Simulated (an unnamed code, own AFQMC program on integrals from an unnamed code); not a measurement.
# AlN (triplet): quantum Monte Carlo beside coupled cluster at distance Al1–N2 = 1.789 Å, 6-31G

Aim: compute AlN (triplet) with auxiliary-field quantum Monte Carlo on the same integrals as coupled cluster, and set the energies side by side.

Computed with the unnamed code, Gaussian basis, and an in-house AFQMC program on its integrals; all values are calculated. Level: 6-31G, frozen cores.

The runs, in order: Full CI; PBE (unrestricted); r2SCAN (unrestricted); PBE0 (unrestricted); B3LYP (unrestricted); wB97M-V (unrestricted); B2PLYP (unrestricted); CCSD(T) on UHF; Full CI; Full CI (quintet); CCSDT(Q) on UHF; CCSDTQ on UHF; Phaseless AFQMC, CISD trial on UHF; Phaseless AFQMC, single-determinant trial on UHF; Free-projection AFQMC, CISD trial on UHF.

2 further runs of the same task are left out: 2 that didn't finish.

### 1 The system

The geometry derives from a PBE0/def2-TZVP stationary point (not a proven minimum). One bond is set to the value named and the two fragments are kept rigid.

2 atoms, charge 0, spin multiplicity 3.

Atoms are counted from 1 here; the program's logs count them from 0.

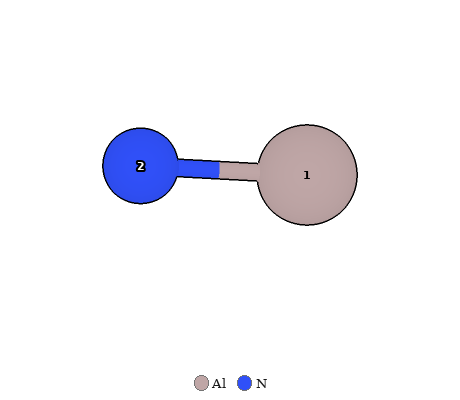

The geometry (aluminium light grey, nitrogen blue); atoms are numbered from 1 in the order of the file.

### 2 Full CI

The input, in.yaml:

```yaml
crystal:
  periodic: [false, false, false]
  atoms:
    - {symbol: Al, position_ang: [0.000000, 0.000000, 0.000000]}
    - {symbol: N, position_ang: [0.000000, 0.000000, 1.789283]}
basis:
  gaussian: {orbitals: 6-31G}
magnetization: {spin_polarized: false, initial_magnetization: 2}
correlation: {method: fci, electrons: outside_noble_gas}
```

The run is started by

```bash
> dft run in.yaml --threads 1 --pin off --events-out ev --progress --plain --max-ram 24576MiB --backend cuda --devices 0, --max-vram 18GiB
```

Standard output, cut to the lines that bear on the results:

```text
Functional definition: HF
  name "HF"
  cite "Fock, Z. Phys. 61, 126 (1930) doi:10.1007/BF01340294"
  parent pbe
[...]
454 factors; integrals over basis functions are off by at most 7.5e-8 eV
[...]
mean field -8060.93373231 eV, -296.2338507651 hartree, gradient 1.3e-6 eV, S^2 2.000000; 12 other end points of the search recorded, 0 dependent functions left out
[...]
determinant -8060.93373231 eV, -296.2338507651 hartree, with singles and doubles -8063.71885970 eV, -296.3362023089 hartree
determinant -8060.61960151 eV, -296.2223066712 hartree, with singles and doubles -8063.94659870 eV, -296.3445715630 hartree
determinant -8057.50286644 eV, -296.1077687702 hartree, with singles and doubles -8061.84966238 eV, -296.2675105745 hartree
determinant -8060.93373231 eV, -296.2338507651 hartree, with singles and doubles -8063.71935391 eV, -296.3362204707 hartree
determinant -8060.61960151 eV, -296.2223066712 hartree, with singles and doubles -8063.96275996 eV, -296.3451654782 hartree
6 core orbitals not correlated: weight in the atoms' cores, before any rotation towards them, 1.000 or more for the frozen orbitals, at most 0.000 for the correlated occupied ones
reference -8060.93373231 eV, -296.2338507651 hartree; 5, 3 occupied and 11, 13 virtual orbitals, 454 factors
state -8064.12985938 eV, -296.3513062685 hartree
6 core orbitals not correlated: weight in the atoms' cores, before any rotation towards them, 1.000 or more for the frozen orbitals, at most 0.000 for the correlated occupied ones
state -8064.13036005 eV, -296.3513246680 hartree
Total energy: -8064.13036005 eV, -296.3513246680 hartree
```

Wall time 14 s (1 × NVIDIA H100 80GB HBM3 with 1 thread of AMD EPYC 7R13 (Zen 3), shared host); peak host memory 1.5 GiB.

From the report: 827,904 determinants, symmetry B2.

### 3 PBE (unrestricted)

The input, in.yaml:

```yaml
crystal:
  periodic: [false, false, false]
  atoms:
    - {symbol: Al, position_ang: [0.000000, 0.000000, 0.000000]}
    - {symbol: N, position_ang: [0.000000, 0.000000, 1.789283]}
basis:
  gaussian: {orbitals: 6-31G}
magnetization: {spin_polarized: true, initial_magnetization: 2}
hamiltonian: {xc: {name: PBE}}
output: {orbitals: {seedname: orbitals}}
```

The run is started by

```bash
> dft run in.yaml --threads 1 --pin off --events-out ev --progress --plain --max-ram 8192MiB --backend cpu
```

Standard output:

```text
Functional definition: PBE
  name "PBE"
  cite "Perdew, Burke & Ernzerhof, Phys. Rev. Lett. 77, 3865 (1996) doi:10.1103/PhysRevLett.77.3865"
  parent pbe
  parameter kappa = 0.804
  parameter beta = 0.06672455060314922
  exchange = pbe_x(kappa = kappa, mu = beta*pi^2/3)
  correlation = pbe_c(beta = beta)
270 factors; integrals over basis functions are off by at most 1.1e-4 eV
mean field evaluation 1: about -8065.1835 eV, gradient 4.2e1 eV
mean field evaluation 2: about -7945.9958 eV, gradient 9.5e1 eV
mean field evaluation 4: about -8074.7226 eV, gradient 1.5e1 eV
mean field evaluation 8: about -8076.4624 eV, gradient 2.4e-1 eV
mean field evaluation 16: about -8076.4603 eV, gradient 6.7e-5 eV
mean field evaluation 32: about -8075.5532 eV, gradient 5.5e0 eV
mean field -8076.46033324 eV, -296.8044428252 hartree, gradient 2.9e-6 eV, S^2 2.013996; 6 other end points of the search recorded, 0 dependent functions left out
reference -8076.46036303 eV, -296.8044439199 hartree; 11, 9 occupied and 11, 13 virtual orbitals, 270 factors
Total energy: -8076.46036303 eV, -296.8044439199 hartree
```

It took 0.81 s on 1 thread of AMD EPYC 7R13 (Zen 3), shared host; peak memory 1.5 GiB.

From the report: ⟨S²⟩ of the determinant 2.014 (pure triplet: 2.00).

### 4 r2SCAN (unrestricted)

Changes to in.yaml since step 3:

```diff
@@ -8,3 +8,2 @@
 magnetization: {spin_polarized: true, initial_magnetization: 2}
-hamiltonian: {xc: {name: PBE}}
-output: {orbitals: {seedname: orbitals}}
+hamiltonian: {xc: {name: r2SCAN}}
```

Launched as before.

Standard output, cut to the lines that bear on the results:

```text
Functional definition: r2SCAN
  name "r2SCAN"
  cite "Furness, Kaplan, Ning, Perdew & Sun, J. Phys. Chem. Lett. 11, 8208 (2020) doi:10.1021/acs.jpclett.0c02405"
  cite "Furness, Kaplan, Ning, Perdew & Sun, J. Phys. Chem. Lett. 11, 9248 (2020) doi:10.1021/acs.jpclett.0c03077"
  parent r2scan
[...]
270 factors; integrals over basis functions are off by at most 1.1e-4 eV
[...]
mean field -8080.23045955 eV, -296.9429924115 hartree, gradient 1.7e-5 eV, S^2 2.034858; 7 other end points of the search recorded, 0 dependent functions left out
reference -8080.23047212 eV, -296.9429928735 hartree; 11, 9 occupied and 11, 13 virtual orbitals, 270 factors
Total energy: -8080.23047212 eV, -296.9429928735 hartree
```

Wall time 2 s (1 thread of AMD EPYC 7R13 (Zen 3), shared host); peak memory 1.5 GiB.

From the report: ⟨S²⟩ of the determinant 2.035 (pure triplet: 2.00).

### 5 PBE0 (unrestricted)

Changes to in.yaml since step 4:

```diff
@@ -8,2 +8,3 @@
 magnetization: {spin_polarized: true, initial_magnetization: 2}
-hamiltonian: {xc: {name: r2SCAN}}
+hamiltonian: {xc: {name: PBE0}}
+output: {orbitals: {seedname: orbitals}}
```

Same command.

Standard output:

```text
Functional definition: PBE0
  name "PBE0"
  cite "Adamo & Barone, J. Chem. Phys. 110, 6158 (1999) doi:10.1063/1.478522"
  cite "Perdew, Burke & Ernzerhof, Phys. Rev. Lett. 77, 3865 (1996) doi:10.1103/PhysRevLett.77.3865"
  parent pbe
  parameter a = 0.25
  parameter kappa = 0.804
  parameter beta = 0.06672455060314922
  exchange = (1 - a)*pbe_x(kappa = kappa, mu = beta*pi^2/3) + a*exact_x
  correlation = pbe_c(beta = beta)
270 factors; integrals over basis functions are off by at most 1.1e-4 eV
mean field evaluation 1: about -8069.0540 eV, gradient 3.5e1 eV
mean field evaluation 2: about -8001.1532 eV, gradient 8.5e1 eV
mean field evaluation 4: about -8076.7644 eV, gradient 2.6e0 eV
mean field evaluation 8: about -8076.8912 eV, gradient 1.0e-1 eV
mean field evaluation 16: about -8076.8915 eV, gradient 2.2e-5 eV
mean field -8076.89152258 eV, -296.8202887410 hartree, gradient 4.5e-6 eV, S^2 2.029619; 1 other end points of the search recorded, 0 dependent functions left out
reference -8076.89154479 eV, -296.8202895572 hartree; 11, 9 occupied and 11, 13 virtual orbitals, 270 factors
Total energy: -8076.89154479 eV, -296.8202895572 hartree
```

It took 0.66 s on 1 thread of AMD EPYC 7R13 (Zen 3), shared host; peak memory 1.5 GiB.

From the report: ⟨S²⟩ of the determinant 2.030 (pure triplet: 2.00).

### 6 B3LYP (unrestricted)

Changes to in.yaml since step 5:

```diff
@@ -8,3 +8,2 @@
 magnetization: {spin_polarized: true, initial_magnetization: 2}
-hamiltonian: {xc: {name: PBE0}}
-output: {orbitals: {seedname: orbitals}}
+hamiltonian: {xc: {name: B3LYP}}
```

Same command.

Standard output, cut to the lines that bear on the results:

```text
Functional definition: B3LYP
  name "B3LYP"
  cite "Stephens, Devlin, Chabalowski & Frisch, J. Phys. Chem. 98, 11623 (1994) doi:10.1021/j100096a001"
  cite "Becke, Phys. Rev. A 38, 3098 (1988) doi:10.1103/PhysRevA.38.3098"
  cite "Lee, Yang & Parr, Phys. Rev. B 37, 785 (1988) doi:10.1103/PhysRevB.37.785"
  cite "Vosko, Wilk & Nusair, Can. J. Phys. 58, 1200 (1980) doi:10.1139/p80-159"
[...]
270 factors; integrals over basis functions are off by at most 1.1e-4 eV
[...]
mean field -8082.39259924 eV, -297.0224495797 hartree, gradient 4.9e-6 eV, S^2 2.025095; 1 other end points of the search recorded, 0 dependent functions left out
reference -8082.39277253 eV, -297.0224559479 hartree; 11, 9 occupied and 11, 13 virtual orbitals, 270 factors
Total energy: -8082.39277253 eV, -297.0224559479 hartree
```

It took 0.66 s on 1 thread of AMD EPYC 7R13 (Zen 3), shared host; peak memory 1.5 GiB.

From the report: ⟨S²⟩ of the determinant 2.025 (pure triplet: 2.00).

### 7 wB97M-V (unrestricted)

Changes to in.yaml since step 6:

```diff
@@ -8,2 +8,3 @@
 magnetization: {spin_polarized: true, initial_magnetization: 2}
-hamiltonian: {xc: {name: B3LYP}}
+hamiltonian: {xc: {name: wB97M-V}}
+output: {orbitals: {seedname: orbitals}}
```

Same command.

Standard output, cut to the lines that bear on the results:

```text
Functional definition: wB97M-V
  name "wB97M-V"
  cite "Mardirossian & Head-Gordon, J. Chem. Phys. 144, 214110 (2016) doi:10.1063/1.4952647"
  cite "Becke, J. Chem. Phys. 107, 8554 (1997) doi:10.1063/1.475007"
  cite "Vydrov & Van Voorhis, J. Chem. Phys. 133, 244103 (2010) doi:10.1063/1.3521275"
  # Of w^i u^j: cxij and so on, Table III.
[...]
  gx(w, u) = 1 - cx + cx01*u + cx10*w
  gss(w, u) = css00 + css04*u^4 + css10*w + css20*w^2 + css43*w^4*u^3
  gos(w, u) = cos00 + cos10*w + (cos20 + cos21*u)*w^2 + (cos60 + cos61*u)*w^6
[...]
      + integral(e_c_pw_mod_opposite_spin*gos(b97_w_opposite, b97_u_opposite)) + vv10(b, c)
270 factors; integrals over basis functions are off by at most 1.1e-4 eV
108 factors; integrals over basis functions are off by at most 2.1e-6 eV
[...]
mean field -8080.95210512 eV, -296.9695123973 hartree, gradient 8.7e-6 eV, S^2 2.026007; 1 other end points of the search recorded, 0 dependent functions left out
reference -8080.95213864 eV, -296.9695136288 hartree; 11, 9 occupied and 11, 13 virtual orbitals, 270 factors
Total energy: -8080.95213864 eV, -296.9695136288 hartree
```

Run time: 2.8 s. Hardware: 1 thread of AMD EPYC 7R13 (Zen 3), shared host; peak memory 1.5 GiB.

From the report: ⟨S²⟩ of the determinant 2.026 (pure triplet: 2.00).

### 8 B2PLYP (unrestricted)

Changes to in.yaml since step 7:

```diff
@@ -8,3 +8,3 @@
 magnetization: {spin_polarized: true, initial_magnetization: 2}
-hamiltonian: {xc: {name: wB97M-V}}
-output: {orbitals: {seedname: orbitals}}
+hamiltonian: {xc: {name: B2PLYP}}
+correlation: {electrons: outside_noble_gas}
```

Same command.

Standard output, cut to the lines that bear on the results:

```text
Functional definition: B2PLYP
  name "B2PLYP"
  cite "Grimme, J. Chem. Phys. 124, 034108 (2006) doi:10.1063/1.2148954"
  cite "Becke, Phys. Rev. A 38, 3098 (1988) doi:10.1103/PhysRevA.38.3098"
  cite "Lee, Yang & Parr, Phys. Rev. B 37, 785 (1988) doi:10.1103/PhysRevB.37.785"
[...]
270 factors; integrals over basis functions are off by at most 1.1e-4 eV
[...]
mean field -8075.69477810 eV, -296.7763091926 hartree, gradient 2.7e-6 eV, S^2 2.074803; 8 other end points of the search recorded, 0 dependent functions left out
6 core orbitals not correlated: weight in the atoms' cores, before any rotation towards them, 1.000 or more for the frozen orbitals, at most 0.000 for the correlated occupied ones
reference -8075.69488643 eV, -296.7763131738 hartree; 5, 3 occupied and 11, 13 virtual orbitals, 270 factors
second order -3.10551090 eV of doubles, -0.00000000 eV of singles
Total energy: -8076.53337438 eV, -296.8071270374 hartree
```

Run time: 2.5 s. Hardware: 1 thread of AMD EPYC 7R13 (Zen 3), shared host; peak memory 1.5 GiB.

From the report: ⟨S²⟩ of the determinant 2.075 (pure triplet: 2.00).

### 9 CCSD(T) on UHF

Changes to in.yaml since step 8:

```diff
@@ -8,3 +8,2 @@
 magnetization: {spin_polarized: true, initial_magnetization: 2}
-hamiltonian: {xc: {name: B2PLYP}}
-correlation: {electrons: outside_noble_gas}
+correlation: {method: ccsd_t, electrons: outside_noble_gas, hamiltonian_folder: ham}
```

The run is started by

```bash
> dft run in.yaml --threads 1 --pin off --events-out ev --progress --plain --max-ram 24576MiB --backend cuda --devices 0, --max-vram 18GiB
```

Standard output, cut to the lines that bear on the results:

```text
Functional definition: HF
  name "HF"
  cite "Fock, Z. Phys. 61, 126 (1930) doi:10.1007/BF01340294"
  parent pbe
[...]
270 factors; integrals over basis functions are off by at most 1.1e-4 eV
[...]
mean field -8061.02324913 eV, -296.2371404477 hartree, gradient 2.2e-6 eV, S^2 2.144639; 21 other end points of the search recorded, 0 dependent functions left out
determinant -8061.02324913 eV, -296.2371404477 hartree, with singles and doubles -8063.75979941 eV, -296.3377068156 hartree
determinant -8060.99994857 eV, -296.2362841681 hartree, with singles and doubles -8063.72033275 eV, -296.3362564427 hartree
determinant -8060.77690589 eV, -296.2280875006 hartree, with singles and doubles -8063.95585668 eV, -296.3449117873 hartree
determinant -8058.03700848 eV, -296.1273981280 hartree, with singles and doubles -8060.39615391 eV, -296.2140951236 hartree
[...]
determinant -8057.68250155 eV, -296.1143702385 hartree, with singles and doubles -8060.74405942 eV, -296.2268804152 hartree
determinant -8061.02324913 eV, -296.2371404477 hartree, with singles and doubles -8063.71934243 eV, -296.3362200492 hartree
determinant -8060.99994857 eV, -296.2362841681 hartree, with singles and doubles -8063.72089743 eV, -296.3362771941 hartree
determinant -8060.77690589 eV, -296.2280875006 hartree, with singles and doubles -8063.96545802 eV, -296.3452646302 hartree
6 core orbitals not correlated: weight in the atoms' cores, before any rotation towards them, 1.000 or more for the frozen orbitals, at most 0.000 for the correlated occupied ones
reference -8060.77690589 eV, -296.2280875006 hartree; 5, 3 occupied and 11, 13 virtual orbitals, 270 factors
second order -2.39248690 eV of doubles, -0.00000000 eV of singles
cycle   1  -3.18855201 eV  change    1.2e-7 eV  update   2.4e-6
perturbative correction -0.10325749 eV, -0.0037946428 hartree
Total energy: -8064.06871539 eV, -296.3490592685 hartree
```

Run time: 13 s. Hardware: 1 × NVIDIA H100 80GB HBM3 with 1 thread of AMD EPYC 7R13 (Zen 3), shared host; peak host memory 1.5 GiB.

From the report: ⟨S²⟩ of the determinant 2.070 (pure triplet: 2.00); correlation -3.2918 eV; T1 0.069; largest double amplitude 0.10.

This run also writes the integrals to the folder ham.

### 10 Full CI

The input, in.yaml:

```yaml
hamiltonian:
  integrals:
    folder: ../ham
correlation: {method: fci}
```

Launched as before.

Standard output:

```text
Functional definition: HF
  name "HF"
  cite "Fock, Z. Phys. 61, 126 (1930) doi:10.1007/BF01340294"
  parent pbe
  exchange = exact_x
  correlation = 0
reference -8060.77690589 eV, -296.2280875006 hartree; 5, 3 occupied and 11, 13 virtual orbitals, 270 factors
state -8064.13088164 eV, -296.3513438362 hartree
Total energy: -8064.13088164 eV, -296.3513438362 hartree
```

It took 7.5 s on 1 × NVIDIA H100 80GB HBM3 with 1 thread of AMD EPYC 7R13 (Zen 3), shared host; peak host memory 1.5 GiB.

From the report: 611,520 determinants.

### 11 Full CI (quintet)

The input, in.yaml:

```yaml
crystal:
  periodic: [false, false, false]
  atoms:
    - {symbol: Al, position_ang: [0.000000, 0.000000, 0.000000]}
    - {symbol: N, position_ang: [0.000000, 0.000000, 1.789283]}
basis:
  gaussian: {orbitals: 6-31G}
magnetization: {spin_polarized: false, initial_magnetization: 4}
correlation: {method: fci, electrons: outside_noble_gas}
```

Same command.

Standard output, cut to the lines that bear on the results:

```text
Functional definition: HF
  name "HF"
  cite "Fock, Z. Phys. 61, 126 (1930) doi:10.1007/BF01340294"
  parent pbe
[...]
454 factors; integrals over basis functions are off by at most 7.5e-8 eV
[...]
mean field -8059.08328230 eV, -296.1658479818 hartree, gradient 5.0e-6 eV, S^2 6.000000; 5 other end points of the search recorded, 0 dependent functions left out
[...]
6 core orbitals not correlated: weight in the atoms' cores, before any rotation towards them, 1.000 or more for the frozen orbitals, at most 0.000 for the correlated occupied ones
reference -8059.08328230 eV, -296.1658479818 hartree; 6, 2 occupied and 10, 14 virtual orbitals, 454 factors
state -8061.46609117 eV, -296.2534145923 hartree
Total energy: -8061.46609117 eV, -296.2534145923 hartree
```

Wall time 12 s (1 × NVIDIA H100 80GB HBM3 with 1 thread of AMD EPYC 7R13 (Zen 3), shared host); peak host memory 1.5 GiB.

From the report: 240,128 determinants, symmetry B2.

### 12 CCSDT(Q) on UHF

The input, in.yaml:

```yaml
crystal:
  periodic: [false, false, false]
  atoms:
    - {symbol: Al, position_ang: [0.000000, 0.000000, 0.000000]}
    - {symbol: N, position_ang: [0.000000, 0.000000, 1.789283]}
basis:
  gaussian: {orbitals: 6-31G}
magnetization: {spin_polarized: true, initial_magnetization: 2}
correlation: {method: ccsdt_q, electrons: outside_noble_gas}
```

Launched as before.

Standard output, cut to the lines that bear on the results:

```text
Functional definition: HF
  name "HF"
  cite "Fock, Z. Phys. 61, 126 (1930) doi:10.1007/BF01340294"
  parent pbe
[...]
454 factors; integrals over basis functions are off by at most 7.5e-8 eV
[...]
mean field -8061.02339596 eV, -296.2371458435 hartree, gradient 2.5e-6 eV, S^2 2.144642; 19 other end points of the search recorded, 0 dependent functions left out
determinant -8061.02339596 eV, -296.2371458435 hartree, with singles and doubles -8063.75995158 eV, -296.3377124077 hartree
determinant -8061.00009468 eV, -296.2362895374 hartree, with singles and doubles -8063.72048684 eV, -296.3362621054 hartree
determinant -8060.77705122 eV, -296.2280928414 hartree, with singles and doubles -8063.95600113 eV, -296.3449170957 hartree
determinant -8058.03717790 eV, -296.1274043540 hartree, with singles and doubles -8060.39633498 eV, -296.2141017777 hartree
[...]
determinant -8061.02339596 eV, -296.2371458435 hartree, with singles and doubles -8063.71949681 eV, -296.3362257225 hartree
determinant -8061.00009468 eV, -296.2362895374 hartree, with singles and doubles -8063.72105186 eV, -296.3362828694 hartree
determinant -8060.77705122 eV, -296.2280928414 hartree, with singles and doubles -8063.96560281 eV, -296.3452699512 hartree
6 core orbitals not correlated: weight in the atoms' cores, before any rotation towards them, 1.000 or more for the frozen orbitals, at most 0.000 for the correlated occupied ones
reference -8060.77705122 eV, -296.2280928414 hartree; 5, 3 occupied and 11, 13 virtual orbitals, 454 factors
second order -2.39249666 eV of doubles, -0.00000000 eV of singles
cycle   1  -2.71576132 eV  change   -3.2e-1 eV  update   9.9e-2
[...]
cycle  27  -3.33527346 eV  change   -6.9e-8 eV  update   4.7e-7
perturbative correction -0.02193971 eV, -0.0008062694 hartree
Total energy: -8064.13426439 eV, -296.3514681499 hartree
```

It took 14 s on 1 × NVIDIA H100 80GB HBM3 with 1 thread of AMD EPYC 7R13 (Zen 3), shared host; peak host memory 1.5 GiB.

From the report: ⟨S²⟩ of the determinant 2.070 (pure triplet: 2.00); correlation -3.3572 eV; T1 0.075; largest double amplitude 0.12.

### 13 CCSDTQ on UHF

Changes to in.yaml since step 12:

```diff
@@ -8,2 +8,2 @@
 magnetization: {spin_polarized: true, initial_magnetization: 2}
-correlation: {method: ccsdt_q, electrons: outside_noble_gas}
+correlation: {method: ccsdtq, electrons: outside_noble_gas}
```

Same command.

Standard output, cut to the lines that bear on the results:

```text
Functional definition: HF
  name "HF"
  cite "Fock, Z. Phys. 61, 126 (1930) doi:10.1007/BF01340294"
  parent pbe
[...]
454 factors; integrals over basis functions are off by at most 7.5e-8 eV
[...]
mean field -8061.02339596 eV, -296.2371458435 hartree, gradient 2.5e-6 eV, S^2 2.144642; 19 other end points of the search recorded, 0 dependent functions left out
determinant -8061.02339596 eV, -296.2371458435 hartree, with singles and doubles -8063.75995158 eV, -296.3377124077 hartree
determinant -8061.00009468 eV, -296.2362895374 hartree, with singles and doubles -8063.72048684 eV, -296.3362621054 hartree
determinant -8060.77705122 eV, -296.2280928414 hartree, with singles and doubles -8063.95600113 eV, -296.3449170957 hartree
determinant -8058.03717790 eV, -296.1274043540 hartree, with singles and doubles -8060.39633498 eV, -296.2141017777 hartree
[...]
determinant -8057.68266164 eV, -296.1143761217 hartree, with singles and doubles -8060.74425404 eV, -296.2268875672 hartree
determinant -8061.02339596 eV, -296.2371458435 hartree, with singles and doubles -8063.71949681 eV, -296.3362257225 hartree
determinant -8061.00009468 eV, -296.2362895374 hartree, with singles and doubles -8063.72105186 eV, -296.3362828694 hartree
determinant -8060.77705122 eV, -296.2280928414 hartree, with singles and doubles -8063.96560281 eV, -296.3452699512 hartree
6 core orbitals not correlated: weight in the atoms' cores, before any rotation towards them, 1.000 or more for the frozen orbitals, at most 0.000 for the correlated occupied ones
reference -8060.77705122 eV, -296.2280928414 hartree; 5, 3 occupied and 11, 13 virtual orbitals, 454 factors
second order -2.39249666 eV of doubles, -0.00000000 eV of singles
cycle   1  -2.71576190 eV  change   -3.2e-1 eV  update   9.9e-2
[...]
cycle  31  -3.35308919 eV  change   -8.7e-7 eV  update   6.1e-7
Total energy: -8064.13014042 eV, -296.3513165965 hartree
```

It took 26 s on 1 × NVIDIA H100 80GB HBM3 with 1 thread of AMD EPYC 7R13 (Zen 3), shared host; peak host memory 1.5 GiB.

From the report: ⟨S²⟩ of the determinant 2.070 (pure triplet: 2.00); correlation -3.3531 eV; T1 0.076; largest double amplitude 0.12.

[end of part 1 of 2]
